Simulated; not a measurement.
**GeSi$_{5}$: single-point calculation**

System: GeSi$_{5}$ (6 atoms in the cell).
Method: DFT, PBEsol, plane waves, PAW, no spin polarisation.

The structure derives from an entry of the Crystallography Open Database.

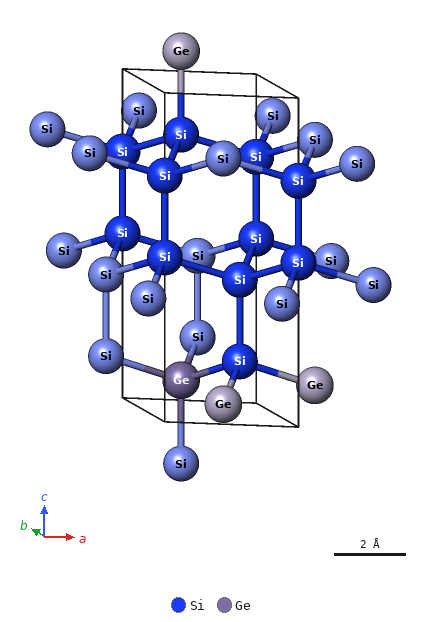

Fig. 1: The structure (ball-and-stick view of the cell of the calculation, seen slightly off an axis; neighbours outside the cell are drawn fainter). Near neighbours in the crystal (not all of them lie inside the picture): Si has 3 Ge at 2.38 Å and 1 Si at 2.35 Å; Ge has 4 Si at 2.38 to 2.40 Å; Si has 1 Ge at 2.40 Å and 3 Si at 2.36 Å; Si has 4 Si at 2.35 to 2.36 Å.

Input:
```yaml
crystal:
  lattice:
    - [3.8669303801, 0.0, 0.0]
    - [-1.93346519, 3.3488599438, 0.0]
    - [0.0, 0.0, 9.4693808513]
  atoms:
    - { symbol: Si, position: [0.6666666667, 0.3333333333, 0.1702359368] }
    - { symbol: Ge, position: [0.3333333333, 0.6666666667, 0.0833652122] }
    - { symbol: Si, position: [0.3333333333, 0.6666666667, 0.8298785734] }
    - { symbol: Si, position: [0.6666666667, 0.3333333333, 0.4181365184] }
    - { symbol: Si, position: [0.0, 0.0, 0.7485475672] }
    - { symbol: Si, position: [0.0, 0.0, 0.4998361921] }
basis:
  ecutwfc: 420
kpoints:
  mp_grid: { grid: [12, 12, 4] }
hamiltonian:
  xc: pbesol
scf:
  occupations: { method: gaussian, width: 0.1 }
  convergence: { dr2_threshold: 0.0001 }
  lower_state_search: light
output:
  forces: true
  eigenvalues: true
  stress: true
```

Machine: 2 threads of Arm Neoverse V1, 24 GiB of memory available, shared host.

Launched with:
```bash
dft run input.yaml --threads 2 --pin off --max-ram 5120MiB --backend cpu --events-out ev --progress --plain --runs-dir out
```

The program's output:
```
Warning: scf.convergence.dr2_threshold = 1e-4 eV is looser than this run's default, which is 1e-7 eV or tighter. The error in the forces grows as the threshold's square root, so leave the key out unless less accurate forces are enough
Warning: output.stress: scf.convergence.dr2_threshold = 1e-4 eV is looser than the 6e-10 eV advised for a printed stress (1e-10 eV for each atom of the cell: 6). What an SCF threshold leaves in a stress goes as its square root, and in the free energy as the threshold itself, and one threshold admits the most on a small cell: of the crystals measured, under no hybrid functional and no lock of the moments, on runs that ended without the residual-converged pass, on stresses that held no estimate of that error, the worst erred by over 100 MPa in a component at 1e-7 eV an atom and by under 5 at 1e-10. Set scf.convergence.dr2_threshold to 6e-10 eV or tighter. The threshold is an SCF's pass mark: one that does not reach it within its budget of iterations ends unconverged, or closes short of it on a stop that the run arms, and scf.convergence.dr2_threshold's page says what that costs each kind of run
Engine: dft, aarch64-unknown-linux-gnu
Pseudopotentials: kind: paw
Pseudopotential: Si, paw, valence charge 4, recommended cutoff 420 eV (normal), Si.paw
Pseudopotential: Ge, paw, valence charge 14, recommended cutoff 420 eV (normal), Ge.paw
Functional definition: PBEsol
  exchange = pbesol_x
  correlation = pbesol_c
Crystal: 6 atoms, lattice volume = 122.627 Å³
Basis set: ecut = 420 eV, 2431 PW (Γ), exchange–correlation on 54×54×128 points (8 copies of the dense FFT grid, shifted against one another)
Bands: 23, of which v1, the nominal top of the filled ones, is band 17 counted from 1 (16 counted from 0)
Symmetry: 6 space group operations
Space group: P3m1 (ITA 156), of the structure as read, at distance tolerance 5.0e-5 Å
k-points: 69 of 576 (time reversal used)
Non-local potential: Si, projectors of the file, l = 0: 2, l = 1: 2, l = 2: 2
Non-local potential: Ge, projectors of the file, l = 0: 2, l = 1: 2, l = 2: 3, l = 3: 1
PAW form: soft (Blöchl's): semilocal exchange-correlation on the pseudo side does not see the compensation charge
PAW frozen core: Si, regenerated for the run's functional, and the local potential with it (the file was generated under x = pbe(κ = 0.804, μ = 0.2195149727645171), c = pbe(β = 0.06672455060314922))
PAW frozen core: Ge, regenerated for the run's functional, and the local potential with it (the file was generated under x = pbe(κ = 0.804, μ = 0.2195149727645171), c = pbe(β = 0.06672455060314922))
PAW one-centre angular grid: Si, 110 points (default); XC on 64 Gauss nodes
PAW one-centre angular grid: Ge, 590 points (default); XC on 64 Gauss nodes
Initial density: superposition of atomic densities (neutral atoms: chi_scale 0, normalization atom), corrected by the library's trained network
Initial wavefunctions: pseudopotential atomic-orbital guess
Functional: x = pbesol(κ = 0.804, μ = 0.12345679012345678), c = pbesol(β = 0.046)
SCF iter   1: F=—  HF=-7360.919716 eV  |F-HF|=—  |Δ(HF+E_count)|=         —  Δρ=2.89e-3  dr2=1.53e-2  ethr=1.77e-3  ⟨swp⟩=6.5  Hψ=8570  notcnv=0
preconditioner: auto → Resta (q_TF=auto, 2.203 Å⁻¹)  ε∞=5.3  [insulator: Δε(μ)=0.459 eV  Ē_g=7.916 eV  σ=0.100 eV  W_gap=1.00  n_scr=24 (ndim 8)  ℏωp=16.4 eV  f_vac=0.000  D(μ)=0.00/eV (n_scr^D=0)  ε∞_Penn≈5.3]
SCF iter   2: F=—  HF=-7360.916830 eV  |F-HF|=—  |Δ(HF+E_count)|=   2.89e-3  Δρ=1.69e-3  dr2=4.64e-3  ethr=4.49e-5  ⟨swp⟩=1.1  Hψ=2147  notcnv=0
SCF iter   3: F=—  HF=-7360.916130 eV  |F-HF|=—  |Δ(HF+E_count)|=   7.00e-4  Δρ=4.71e-4  dr2=2.74e-4  ethr=1.36e-5  ⟨swp⟩=2.0  Hψ=2607  notcnv=0
SCF iter   4: F=—  HF=-7360.916000 eV  |F-HF|=—  |Δ(HF+E_count)|=   1.30e-4  Δρ=1.57e-4  dr2=4.59e-5  ethr=8.07e-7  ⟨swp⟩=2.0  Hψ=2655  notcnv=0
iter 5 did not close the SCF: its close was put off for the readings that it lacked (scf_convergence_deferred on its scf_iter line)
SCF iter   5: F=-7360.916021 eV  HF=-7360.916016 eV  |F-HF|=5.54e-6  |Δ(HF+E_count)|=   1.59e-5  Δρ=6.91e-5  dr2=5.86e-6  ethr=1.35e-7  ⟨swp⟩=2.5  Hψ=2633  notcnv=0
SCF iter   6: F=-7360.916022 eV  HF=-7360.916022 eV  |F-HF|=1.66e-8  |Δ(HF+E_count)|=   6.30e-6  Δρ=1.47e-5  dr2=1.63e-7  ethr=1.72e-8  ⟨swp⟩=6.3  Hψ=6929  notcnv=0
SCF 1 converged in 6 iterations: F = -7360.916022 eV  dr2 = 1.63e-7
  greatest PAW one-centre occupation: 0.998 electrons in one spin orbital (limit 2), on the Ge atom at site 1 (counted from 0), in its partial waves of l = 2
```

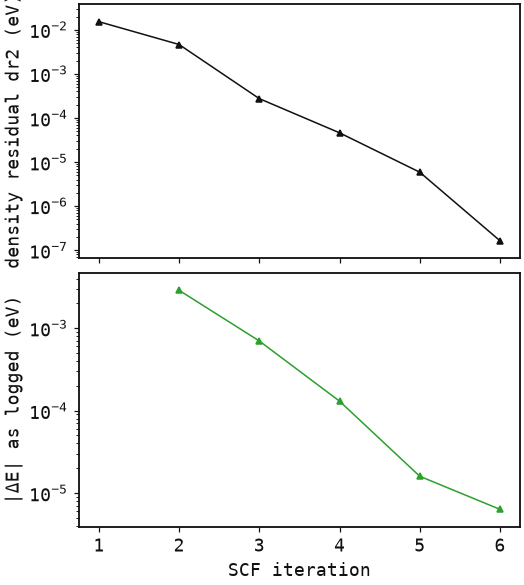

Fig. 2: Convergence of the self-consistent field: density residual dr2 and size of the energy change against the SCF iteration. The residual falls at every step.

```
SCF converged after 6 iterations
Free energy (F): -7360.916022 eV
Harris-Foulkes:  -7360.916022 eV  (|F-HF|=1.66e-8)
Internal energy: -7360.916019 eV  (E = F + TS)
E sigma→0 (E₀):  -7360.916020 eV
Entropy (-TS):   -0.000003 eV (-0.001 meV/atom)
Fermi energy:    6.859227 eV
--- Per-component energies (eV) ---
  E_band       = -141.294715
  E_kinetic    = 312.912294
  E_local      = -3440.895454  (includes V_loc(G=0)·N_el)
  E_nonlocal   = 550.849016
  E_hartree    = 1530.721820
  E_xc         = -348.360738
  E_vxc        = -298.907775  (∫ρ·V_xc dr)
  E_paw        = -4474.320240  (= ΣΔE_a)
  E_vpaw       = -326.715398  (= ΣTr[D̂ρ^β])
  E_aug_tail   = 0.000263  (compensation charges beyond the density's cutoff)
  E_ewald      = -1492.898719
  E_core_change = 1.075740  (= ΣΔE_core)
  E_smearing   = -0.000003  (= −TS)
  E_closure    = 0.000000  (closes the sum)
  Σ components = -7360.916022   (vs F -7360.916022, Δ=0.00e0)
--- Forces (eV/Å), atoms counted from 1 ---
  atom   1  Si     0.00000000    -0.00000000    -0.00040166
  atom   2  Ge    -0.00000000     0.00000000     0.00066359
  atom   3  Si     0.00000000    -0.00000000    -0.00069030
  atom   4  Si    -0.00000000     0.00000000     0.00056712
  atom   5  Si     0.00000000     0.00000000    -0.00012600
  atom   6  Si     0.00000000    -0.00000000    -0.00006927
  max |Σ_I F_I| component: 5.65e-5 eV/Å
--- Stress (GPa, compression-positive) ---
       -0.001151       0.000000       0.000000
        0.000000      -0.001151      -0.000000
        0.000000      -0.000000      -0.000286
  P = ⅓ Tr σ = -0.0009 GPa (-0.009 kbar)
--- Band table (eV; the first three rows and the last of 69) ---
  k-point 0: bands = ["-17.5552", "-17.5514", "-17.5514", "-17.5240", "-17.5240", "-5.5600", "-4.2875", "-4.0180", "1.0217", "1.2363", "5.4627", "5.4627", "5.6427", "5.6427", "6.5986", "6.6365", "6.6365", "8.0573", "8.0690", "9.0928", "9.0928", "9.1526", "9.3683"]
  k-point 1: bands = ["-17.5552", "-17.5514", "-17.5514", "-17.5240", "-17.5240", "-5.4785", "-4.7277", "-3.5289", "-0.0013", "2.5434", "5.3801", "5.3801", "5.6729", "5.8136", "5.8136", "6.4922", "6.4922", "7.9046", "8.3568", "9.0409", "9.3006", "9.3006", "9.8680"]
  k-point 2: bands = ["-17.5552", "-17.5514", "-17.5514", "-17.5240", "-17.5240", "-5.3227", "-5.0446", "-3.2083", "-0.4990", "3.9988", "4.2145", "5.3349", "5.3349", "6.0268", "6.0268", "6.2733", "6.2733", "7.8505", "8.6861", "8.7347", "9.6561", "9.6561", "9.7217"]
  k-point 68: bands = ["-17.5527", "-17.5480", "-17.5471", "-17.5237", "-17.5235", "-2.6206", "-2.1719", "-2.1343", "-0.6228", "-0.3136", "-0.2530", "2.4612", "2.4973", "2.6049", "3.7794", "3.7804", "3.8076", "9.8209", "9.8615", "9.8732", "9.9215", "10.1914", "10.1930"]
```

Summary:

```csv
quantity,value
outcome,converged
space group (tolerance 0.01 Å),P3m1 (156)
electrons treated,34
free energy,−7360.9160 eV
Fermi energy,6.859 eV
gap on the k-point mesh,0.47 eV
pressure,0.00 GPa
largest force (length of the vector),0.001 eV/Å
wall time,9.7 s (CPU time 19 s)
peak memory,0.43 GiB
```

Notes:

Settings chosen away from the usual ones: scf.convergence.dr2_threshold set to 0.0001; scf.lower_state_search set to light. These settings are looser than, or depart from, a standard set-up, so the numbers are not reference values for this system. Warnings of the run: the SCF threshold is loose for the printed forces; the SCF threshold is looser than advised for the printed stress.
